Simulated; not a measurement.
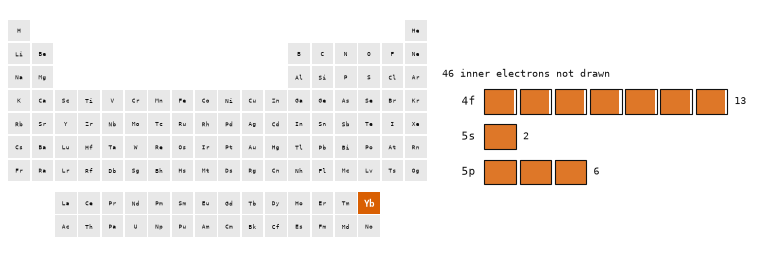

Fig. 1: Left, the place of ytterbium in the periodic table; right, the outer shells as the input fills them: a box for each of the 2l + 1 orbitals, shaded by the share of the shell that is filled, with the electron count at the right.

Yb³⁺: atomic calculation

System: Yb³⁺ (Z = 70, 67 electrons) in the configuration [Xe] 4f13 (high spin).
Method: scalar-relativistic Kohn-Sham, XLYP, spin-polarised, spherical densities, point nucleus (the in-house radial solver).

## Input file
```
Z 70
configuration [Xe] 4f13
relativity scalar-relativistic
functional xlyp
spin polarised
nucleus point
c 137.035999084
```

Energies in input and log are in hartree, lengths in bohr.

Launched within a batch (the task file carries these settings):
```bash
python <driver script> task.json out
```

## Log
```
1s      1   1.0000       -2252.36794438
2s      1   1.0000        -382.63895571
2p      1   3.0000        -337.35554152
3s      1   1.0000         -87.22772672
3p      1   3.0000         -73.58145685
3d      1   5.0000         -56.97281747
4s      1   1.0000         -18.17424484
4p      1   3.0000         -13.69151821
4d      1   5.0000          -7.79428772
4f      1   7.0000          -1.33226226
5s      1   1.0000          -3.15457714
5p      1   3.0000          -2.09889994
1s      2   1.0000       -2252.36794321
2s      2   1.0000        -382.63848374
2p      2   3.0000        -337.35519042
3s      2   1.0000         -87.21045611
3p      2   3.0000         -73.56417070
3d      2   5.0000         -56.95961793
4s      2   1.0000         -18.13880731
4p      2   3.0000         -13.65686379
4d      2   5.0000          -7.76052044
4f      2   6.0000          -1.30221934
5s      2   1.0000          -3.13946057
5p      2   3.0000          -2.08812165
Etot -14059.896218062746
Ekin 15325.235391388802
Encl -34528.73968036515
Eh 5437.078887860788
Exc -293.47081694718463
err 7.1660256019704445e-09
it 16
```

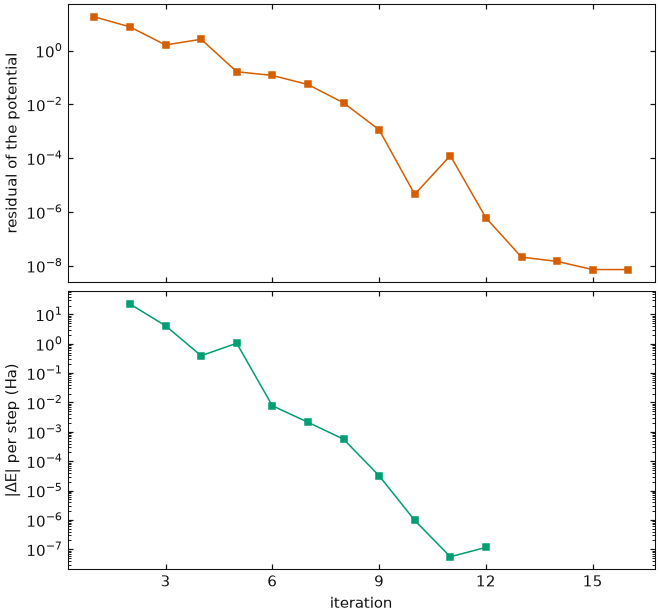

Fig. 2: Convergence: residual of the potential and change of the energy from step to step (the smallest changes aren't drawn) against the iteration. The residual comes down, with one marked jump up, by a factor of about 25, at step 11. It goes from 18 to 7.2×10⁻⁹ in 16 steps.

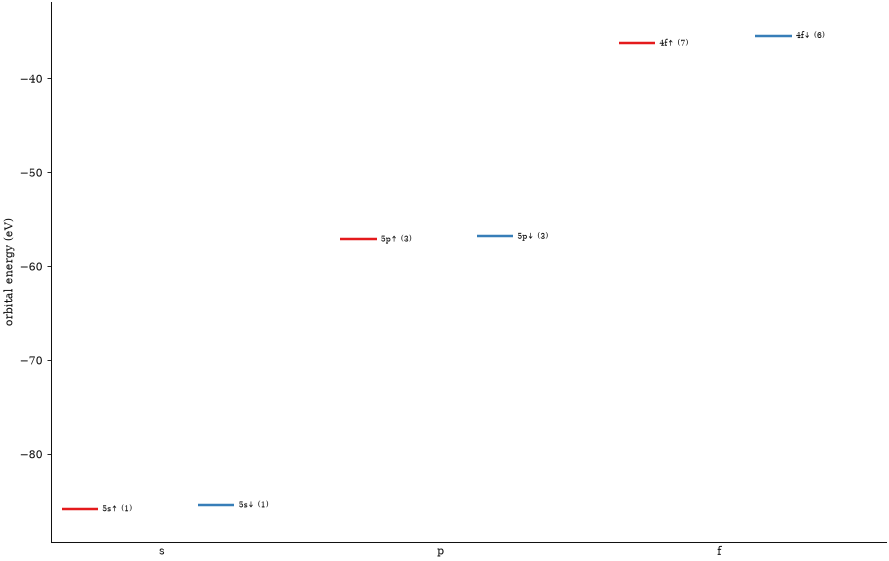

Fig. 3: The outer levels are drawn (occupations in brackets, up spins at the left of each column and down spins at the right). The highest occupied level is 4f down at −35.4 eV. The highest 4 occupied levels, from the top down, are 4f down (−35.4 eV), 4f up (−36.3 eV), 5p down (−56.8 eV), 5p up (−57.1 eV). The largest exchange splitting (down less up) among the shells drawn in both spins is that of 4f, 0.818 eV.

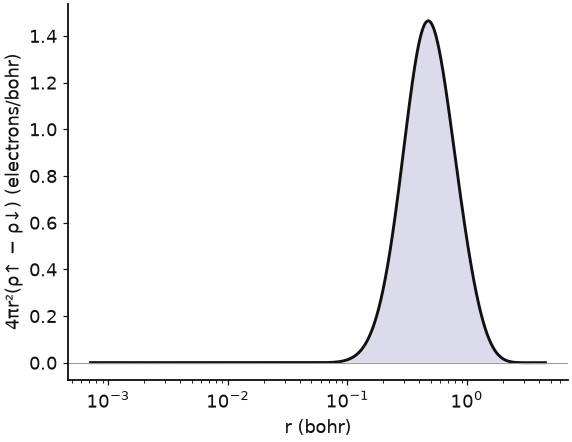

Fig. 4: The radial spin density. The curve integrates to 1 unpaired electron, held by 4f (+1). Its largest value, 1.46 electrons/bohr, lies near r = 0.48 bohr. Regions of the opposite sign are negligible.

## Results in brief

```tsv
quantity	value
outcome	converged
total energy	−14059.8962 hartree
kinetic energy	15325.2354 hartree
electron–nucleus energy	−34528.7397 hartree
Hartree energy	5437.0789 hartree
exchange–correlation energy	−293.470817 hartree
radius at density 0.001 e/bohr³	3.10 bohr
SCF iterations	16
hardware	1 thread of Arm Neoverse N1, 69 GiB of memory available, shared host
```

Cost: the run behind this took 0.42 s (wall time) on one thread of Arm Neoverse N1. The machine was shared with other jobs, which can slow a run.
